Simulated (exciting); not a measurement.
# I L₃-edge absorption of CsI, all-electron BSE

Wanted: the near-edge spectrum and the bound core excitons at the I L₃ edge of CsI.

Main program and level: exciting sodium; X-ray absorption, core-level Bethe-Salpeter equation, exchange and statically screened direct term, Tamm-Dancoff, all-electron LAPW+lo PBEsol.

## 1. Starting point

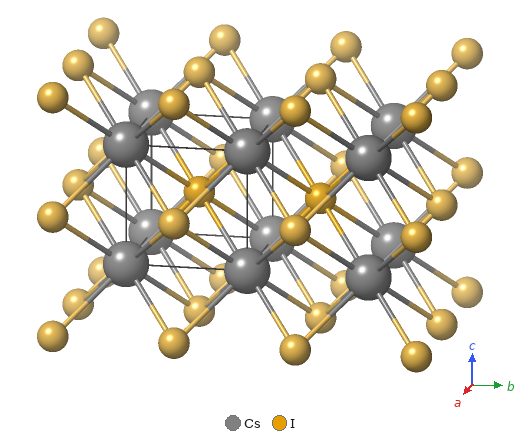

The cell as given, slightly off an axis (caesium grey, iodine orange). 1×2×1 cells are drawn. Some periodic images of atoms are drawn too.

Coordinates:

```
Cs I
1.0
     4.56670    0.00000    0.00000
     0.00000    4.56670    0.00000
     0.00000    0.00000    4.56670
Cs I
1 1
Direct
  0.00000 0.00000 0.00000
  0.50000 0.50000 0.50000
```

Differences between curves are given as r.m.s. difference over r.m.s. height.

## 2. Ground state

The species files are the program's own, with muffin-tin radii set in the input.

The input, input.xml:

```
<input>
  <title>CsI</title>
  <structure speciespath="." autormt="false" epslat="1.0e-5">
    <crystal>
      <basevect>8.6298122917 0.0000000000 0.0000000000</basevect>
      <basevect>0.0000000000 8.6298122917 0.0000000000</basevect>
      <basevect>0.0000000000 0.0000000000 8.6298122917</basevect>
    </crystal>
    <species speciesfile="Cs.xml" rmt="2.464">
      <atom coord="0.0000000000 0.0000000000 0.0000000000"/>
    </species>
    <species speciesfile="I.xml" rmt="2.300">
      <atom coord="0.5000000000 0.5000000000 0.5000000000"/>
    </species>
  </structure>
  <groundstate do="fromscratch" xctype="GGA_PBE_SOL" ngridk="3 3 3" rgkmax="7" gmaxvr="14" nempty="8" swidth="0.001" maxscl="100" epsengy="1e-5"/>
</input>
```

Command:

```sh
$ OMP_NUM_THREADS=1 mpirun -n 4 exciting
```

Numbers of over 12 decimals in the logs are rounded to 6 here.

The program printed:

```text
EXCITING SODIUM started
********************************************************************************
* Ground-state run starting from atomic densities                              *
********************************************************************************
+ Starting initialization                                                      +
[... lattice and species ...]
 Spin treatment                             :    spin-unpolarised
 Number of Bravais lattice symmetries       :      48
[...]
+ Self-consistent loop stopped                                                 +
 STATE.OUT is written
********************************************************************************
* Groundstate module stopped                                                   *
********************************************************************************
 Total time spent (seconds)                 :        36.84
- CAUTION! Warnings have been written in file WARNING.OUT !                    -
| EXCITING SODIUM stopped                                                      =
[key lines of the parts left out:]
Total energy                               :    -14903.38266018
Fermi energy                               :         0.14263526
```

Run time: 40 s. Hardware: 4 MPI ranks of Arm Neoverse V2, shared host.

The warnings file holds hints only, no warning.

The mesh shows a gap of 3.81 eV. Core levels (Dirac, from the valence top):

```
atom  level  energy (eV)
   I  2s1/2      -5081.3
   I  2p1/2      -4767.6
   I  2p3/2      -4469.1
   I  3s1/2      -1019.4
   I  3p1/2       -889.7
   I  3p3/2       -833.6
   I  3d3/2       -604.9
   I  3d5/2       -593.0
   I  4s1/2       -172.7
   I  4p1/2       -127.5
   I  4p3/2       -116.5
```

## 3. A richer basis for the empty states

Each species file gets more local orbitals, built from u and its energy derivative at 0.15 Ha and u at 0.9 Ha.

input.xml is that of step 2.

The input, SPECIES.xml, added lines:

```
<lo l="L">  <!-- L = 0, 1, 2, and 3 from Cs on -->
  <wf matchingOrder="0" trialEnergy="0.1500" searchE="false"/>
  <wf matchingOrder="1" trialEnergy="0.1500" searchE="false"/>
  <wf matchingOrder="0" trialEnergy="0.9000" searchE="false"/>
</lo>
```

Command:

```sh
$ OMP_NUM_THREADS=1 mpirun -n 4 exciting
```

The program printed:

```text
EXCITING SODIUM started
********************************************************************************
* Ground-state run starting from atomic densities                              *
********************************************************************************
+ Starting initialization                                                      +
[... lattice and species ...]
 Spin treatment                             :    spin-unpolarised
 Number of Bravais lattice symmetries       :      48
[...]
+ Self-consistent loop stopped                                                 +
 STATE.OUT is written
********************************************************************************
* Groundstate module stopped                                                   *
********************************************************************************
 Total time spent (seconds)                 :        21.53
- CAUTION! Warnings have been written in file WARNING.OUT !                    -
| EXCITING SODIUM stopped                                                      =
[key lines of the parts left out:]
Total energy                               :    -14903.38322646
Fermi energy                               :         0.14289501
```

The job ended after 22 s (4 MPI ranks).

Against the first ground state the total energy moves by -8 meV an atom and the gap by 0.00 eV.

## 4. Screening, kernels and BSE for I atom 2

The absorber has 8 Cs at 3.95 Å (cubic, site symmetry m-3m).

input.xml, as its differences from that of step 3:

```diff
@@ -15,3 +15,19 @@
   </structure>
-  <groundstate do="fromscratch" xctype="GGA_PBE_SOL" ngridk="3 3 3" rgkmax="7" gmaxvr="14" nempty="8" swidth="0.001" maxscl="100" epsengy="1e-5"/>
+  <groundstate do="skip" xctype="GGA_PBE_SOL" ngridk="3 3 3" rgkmax="7" gmaxvr="14" nempty="8" swidth="0.001" maxscl="100" epsengy="1e-5"/>
+  <xs xstype="BSE" ngridk="3 3 3" ngridq="3 3 3" vkloff="0.097 0.273 0.493" rgkmax="7" nempty="49" gqmax="3" lmaxapwwf="5" lmaxemat="3" broad="0.05659" tevout="true">
+    <energywindow intv="163.933 165.550" points="439"/>
+    <screening screentype="full" nempty="74"/>
+    <BSE xas="true" xasspecies="2" xasatom="1" xasedge="L3" bsetype="singlet" nstlxas="1 45"/>
+    <qpointset>
+      <qpoint>0 0 0</qpoint>
+    </qpointset>
+    <plan>
+      <doonly task="xsgeneigvec"/>
+      <doonly task="writepmatxs"/>
+      <doonly task="scrgeneigvec"/>
+      <doonly task="scrwritepmat"/>
+      <doonly task="screen"/>
+      <doonly task="scrcoulint"/>
+    </plan>
+  </xs>
 </input>
```

The input, input.xml for the exchange start (cutoff and plan only):

```
  gqmax="2"
  <plan>
    <doonly task="exccoulint"/>
  </plan>
```

The input, input.xml for the last start (plan only):

```
  <plan>
    <doonly task="bse"/>
  </plan>
```

Command:

```sh
$ OMP_NUM_THREADS=1 mpirun -n 4 exciting
$ OMP_NUM_THREADS=1 mpirun -n 4 exciting
$ OMP_NUM_THREADS=4 exciting
```

The program printed:

```text
| EXCITING SODIUM started for task xsgeneigvec ( 301)                          =
One-shot GS runs for BSE calculations
One-shot GS runs for k+qmt/2 grids
Info(xsgeneigvec): Generating eigenvectors for Q-point      1
Info(xsgeneigvec): Generation of eigenvectors finished
| EXCITING SODIUM started for task writepmatxs ( 320)                          =
Info(writepmatxs): Momentum matrix elements finished
| EXCITING SODIUM started for task scrgeneigvec ( 401)                         =
One-shot GS runs for BSE calculations
One-shot GS runs for k+qmt/2 grids
[...]
Info(setup_bse_block): Setting up RR part of hamiltonian
Info(setup_bse_block): Singlet spin state
Info(bse): Diagonalizing RR Hamiltonian (TDA)
Info(bse): Invoking Lapack routine ZHEEVR
      4860 eigen solutions found in the interval:
         i1=       1 i2=    4860
Info(bse): Writing excition energies and oscillator strengths to text file.
Info(makespectrum_dist): Making spectrum using formula for coupling with time reversed AR basis.
Info(makespectrum_dist): Using formalism for vanishing momentum transfer.
Info(writederived): Writing quantities derived from the macroscopic dielectric function.
Info(bselauncher): Spectrum finished for iqmt=  1
Info(bselauncher): All done for BSE type singlet
```

Wall time 9.3 min (4 MPI ranks).

Wall time by task: xsgeneigvec 6.4 s, writepmatxs 6.1 s, scrgeneigvec 3.1 s, scrwritepmat 2.5 s, screen 20 s, scrcoulint 81 s, exccoulint 6.2 min, bse 62 s.

The I L₃ spectrum of I atom 2 (energy from the Kohn–Sham onset, core level to the lowest empty state found on the meshes used, 4472.84 eV; the ground-state mesh sets it, and the shifted mesh has its lowest transition 0.52 eV above it; Im ε scaled to the maximum of the singlet run; cut below the end of the band set):

```
E (eV)  Im ε
 -12.0  0.03
 -11.0  0.03
 -10.0  0.04
  -9.0  0.04
  -8.0  0.05
  -7.0  0.06
  -6.0  0.08
  -5.0  0.10
  -4.0  0.13
  -3.0  0.19
  -2.0  0.30
  -1.0  0.50
   0.0  0.68
   1.0  0.73
   2.0  0.72
   3.0  0.75
   4.0  0.85
   5.0  0.91
   6.0  0.90
   7.0  0.92
   8.0  0.94
   9.0  0.96
  10.0  1.00
  11.0  0.91
  12.0  0.80
  13.0  0.74
  14.0  0.69
  15.0  0.68
  16.0  0.65
  17.0  0.61
  18.0  0.59
  19.0  0.61
  20.0  0.65
  21.0  0.62
```

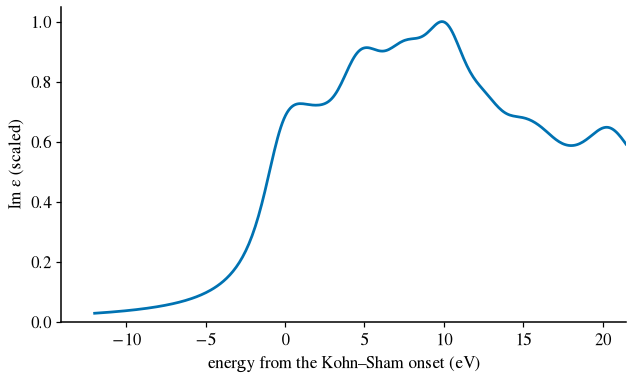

The I L₃ edge of I atom 2.

Maxima (height): 9.8 eV (1.00) and 20.3 eV (0.65).

The Hamiltonian has 4860 rows. The lowest groups of eigenvalues and the brightest ones, on the scale above (the program counts from the shifted mesh's onset, 0.52 eV higher). Core spinors bring spin-forbidden partners, so dark means forbidden by spin or by symmetry, and the shifted mesh splits states that symmetry would keep together:

```csv
energy (eV),states within 10 meV,relative strength
-0.750,4,0.60
-0.438,8,1.00
-0.255,4,0.68
-0.179,4,0.70
-0.128,4,0.95
-0.072,4,0.017
4.234,8,0.77
4.528,4,0.59
```

## 5. Independent particles

input.xml, as its differences from that of step 4:

```diff
@@ -19,3 +19,3 @@
     <screening screentype="full" nempty="74"/>
-    <BSE xas="true" xasspecies="2" xasatom="1" xasedge="L3" bsetype="singlet" nstlxas="1 45"/>
+    <BSE xas="true" xasspecies="2" xasatom="1" xasedge="L3" bsetype="IP" nstlxas="1 45"/>
     <qpointset>
@@ -24,8 +24,3 @@
     <plan>
-      <doonly task="xsgeneigvec"/>
-      <doonly task="writepmatxs"/>
-      <doonly task="scrgeneigvec"/>
-      <doonly task="scrwritepmat"/>
-      <doonly task="screen"/>
-      <doonly task="scrcoulint"/>
+      <doonly task="bse"/>
     </plan>
```

Command:

```sh
$ OMP_NUM_THREADS=4 exciting
```

The program printed:

```text
| EXCITING SODIUM started for task bse ( 445)                                  =
Info(bselauncher): Init time:    1.013273
Info(bselauncher): Setting up and diagonalizing BSE Hamiltonian.
Info(bselauncher): Using momentum transfer vectors from list :   1 to  1
Info(bselauncher): Distributing qmt-points over   1 processes.
Info(bselauncher): BSE type: IP
Info(bselauncher): Momentum transfer list index: iqmt=  1
Info(bselauncher): Momentum transfer: vqmtl=   0.000   0.000   0.000
Info(bse): Inspecting occupations...
Info(setranges_modxs): Number of non-reduced k-points:       27
[...]
highest unoccupied state:  63
  Opening gap with a scissor of:      0.000/H      0.000/eV
Info(select_transitions): Number of participating transitions:    4860
Info(bse): Selecting transitions...
Info(bse):bsegap (eV):  4473.366220
Info(bse): IP requested, nothing much to do
Info(bse): Writing excition energies and oscillator strengths to text file.
Info(makespectrum_dist): Making spectrum using formula for coupling with time reversed AR basis.
Info(makespectrum_dist): Using formalism for vanishing momentum transfer.
Info(writederived): Writing quantities derived from the macroscopic dielectric function.
Info(bselauncher): Spectrum finished for iqmt=  1
Info(bselauncher): All done for BSE type IP
```

Elapsed: 3 s, on 4 threads.

Maxima (height): 12.0 eV (1.03). The spectrum differs from the singlet run by 37 % r.m.s. Moving the earlier curve by +4.8 eV leaves 13 %. The highest maximum lies at 12.0 eV (1.03), against 9.8 eV (1.00).

## 6. Exchange alone

input.xml, as its differences from that of step 5:

```diff
@@ -19,3 +19,3 @@
     <screening screentype="full" nempty="74"/>
-    <BSE xas="true" xasspecies="2" xasatom="1" xasedge="L3" bsetype="IP" nstlxas="1 45"/>
+    <BSE xas="true" xasspecies="2" xasatom="1" xasedge="L3" bsetype="RPA" nstlxas="1 45"/>
     <qpointset>
```

Command:

```sh
$ OMP_NUM_THREADS=4 exciting
```

The program printed:

```text
| EXCITING SODIUM started for task bse ( 445)                                  =
Info(bselauncher): Init time:    1.019348
Info(bselauncher): Setting up and diagonalizing BSE Hamiltonian.
Info(bselauncher): Using momentum transfer vectors from list :   1 to  1
Info(bselauncher): Distributing qmt-points over   1 processes.
Info(bselauncher): BSE type: RPA
Info(bselauncher): Momentum transfer list index: iqmt=  1
Info(bselauncher): Momentum transfer: vqmtl=   0.000   0.000   0.000
Info(bse): Inspecting occupations...
Info(setranges_modxs): Number of non-reduced k-points:       27
[...]
Info(setup_bse_block): Setting up RR part of hamiltonian
Info(setup_bse_block): Using RPA approximation
Info(bse): Diagonalizing RR Hamiltonian (TDA)
Info(bse): Invoking Lapack routine ZHEEVR
      4860 eigen solutions found in the interval:
         i1=       1 i2=    4860
Info(bse): Writing excition energies and oscillator strengths to text file.
Info(makespectrum_dist): Making spectrum using formula for coupling with time reversed AR basis.
Info(makespectrum_dist): Using formalism for vanishing momentum transfer.
Info(writederived): Writing quantities derived from the macroscopic dielectric function.
Info(bselauncher): Spectrum finished for iqmt=  1
Info(bselauncher): All done for BSE type RPA
```

Elapsed: 64 s, on 4 threads.

Maxima (height): 12.0 eV (1.03). The spectrum is that of the independent-particle run within 1 %.

## 7. Local-field cutoff

Changed against the first singlet run: cutoff of the screened term (bohr⁻¹) from 3 to 4.

input.xml, as its differences from that of step 6:

```diff
@@ -16,6 +16,6 @@
   <groundstate do="skip" xctype="GGA_PBE_SOL" ngridk="3 3 3" rgkmax="7" gmaxvr="14" nempty="8" swidth="0.001" maxscl="100" epsengy="1e-5"/>
-  <xs xstype="BSE" ngridk="3 3 3" ngridq="3 3 3" vkloff="0.097 0.273 0.493" rgkmax="7" nempty="49" gqmax="3" lmaxapwwf="5" lmaxemat="3" broad="0.05659" tevout="true">
+  <xs xstype="BSE" ngridk="3 3 3" ngridq="3 3 3" vkloff="0.097 0.273 0.493" rgkmax="7" nempty="49" gqmax="4" lmaxapwwf="5" lmaxemat="3" broad="0.05659" tevout="true">
     <energywindow intv="163.933 165.550" points="439"/>
     <screening screentype="full" nempty="74"/>
-    <BSE xas="true" xasspecies="2" xasatom="1" xasedge="L3" bsetype="RPA" nstlxas="1 45"/>
+    <BSE xas="true" xasspecies="2" xasatom="1" xasedge="L3" bsetype="singlet" nstlxas="1 45"/>
     <qpointset>
@@ -24,3 +24,5 @@
     <plan>
-      <doonly task="bse"/>
+      <doonly task="xsgeneigvec"/>
+      <doonly task="screen"/>
+      <doonly task="scrcoulint"/>
     </plan>
```

The input, input.xml for the exchange start (cutoff and plan only):

```
  gqmax="2"
  <plan>
    <doonly task="exccoulint"/>
  </plan>
```

The input, input.xml for the last start (plan only):

```
  <plan>
    <doonly task="bse"/>
  </plan>
```

Command:

```sh
$ OMP_NUM_THREADS=1 mpirun -n 4 exciting
$ OMP_NUM_THREADS=1 mpirun -n 4 exciting
$ OMP_NUM_THREADS=4 exciting
```

The program printed:

```text
| EXCITING SODIUM started for task xsgeneigvec ( 301)                          =
One-shot GS runs for BSE calculations
One-shot GS runs for k+qmt/2 grids
Info(xsgeneigvec): Generating eigenvectors for Q-point      1
Info(xsgeneigvec): Generation of eigenvectors finished
| EXCITING SODIUM started for task screen ( 430)                               =
Info(screenlauncher): Calculating screening for unshifted q-grid.
Info(screenlauncher): Number of q points:       4
Info(screenlauncher): lowest (partially)  unoccupied state:     19
[...]
Info(setup_bse_block): Setting up RR part of hamiltonian
Info(setup_bse_block): Singlet spin state
Info(bse): Diagonalizing RR Hamiltonian (TDA)
Info(bse): Invoking Lapack routine ZHEEVR
      4860 eigen solutions found in the interval:
         i1=       1 i2=    4860
Info(bse): Writing excition energies and oscillator strengths to text file.
Info(makespectrum_dist): Making spectrum using formula for coupling with time reversed AR basis.
Info(makespectrum_dist): Using formalism for vanishing momentum transfer.
Info(writederived): Writing quantities derived from the macroscopic dielectric function.
Info(bselauncher): Spectrum finished for iqmt=  1
Info(bselauncher): All done for BSE type singlet
```

Wall time 13 min (4 MPI ranks).

The spectrum differs from the singlet run by 3 % r.m.s. The first bright state moves from -0.75 to -0.69 eV. 

| E (eV) | first run | this run |
| --- | --- | --- |
| -12.0 | 0.03 | 0.03 |
| -11.0 | 0.03 | 0.03 |
| -10.0 | 0.04 | 0.04 |
| -9.0 | 0.04 | 0.04 |
| -8.0 | 0.05 | 0.05 |
| -7.0 | 0.06 | 0.06 |
| -6.0 | 0.08 | 0.08 |
| -5.0 | 0.10 | 0.10 |
| -4.0 | 0.13 | 0.14 |
| -3.0 | 0.19 | 0.20 |
| -2.0 | 0.30 | 0.31 |
| -1.0 | 0.50 | 0.52 |
| 0.0 | 0.68 | 0.72 |
| 1.0 | 0.73 | 0.76 |
| 2.0 | 0.72 | 0.75 |
| 3.0 | 0.75 | 0.78 |
| 4.0 | 0.85 | 0.88 |
| 5.0 | 0.91 | 0.94 |
| 6.0 | 0.90 | 0.92 |
| 7.0 | 0.92 | 0.94 |
| 8.0 | 0.94 | 0.95 |
| 9.0 | 0.96 | 0.97 |
| 10.0 | 1.00 | 0.99 |
| 11.0 | 0.91 | 0.89 |
| 12.0 | 0.80 | 0.79 |
| 13.0 | 0.74 | 0.73 |
| 14.0 | 0.69 | 0.68 |
| 15.0 | 0.68 | 0.67 |
| 16.0 | 0.65 | 0.64 |
| 17.0 | 0.61 | 0.60 |
| 18.0 | 0.59 | 0.57 |
| 19.0 | 0.61 | 0.59 |
| 20.0 | 0.65 | 0.62 |
| 21.0 | 0.62 | 0.60 |

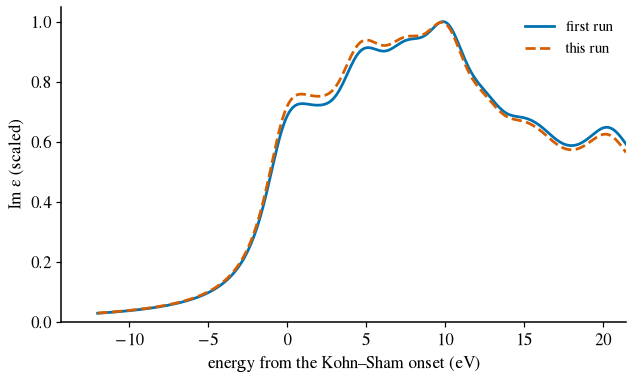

This run beside the first singlet run.

(Part 1 of 2 ends here.)

[Banner, clock and machine lines of the logs are left out without a mark of their own.]

[Logs are printed without paths, hosts, clocks, repeated set-up lines and the standing remarks that a program may print on its own settings, such as how far it seeks lower states.]

[Hosts, paths, dates, database ids (printed as entryN), source tags and the programs' standing remarks are cut or masked in the printed files.]
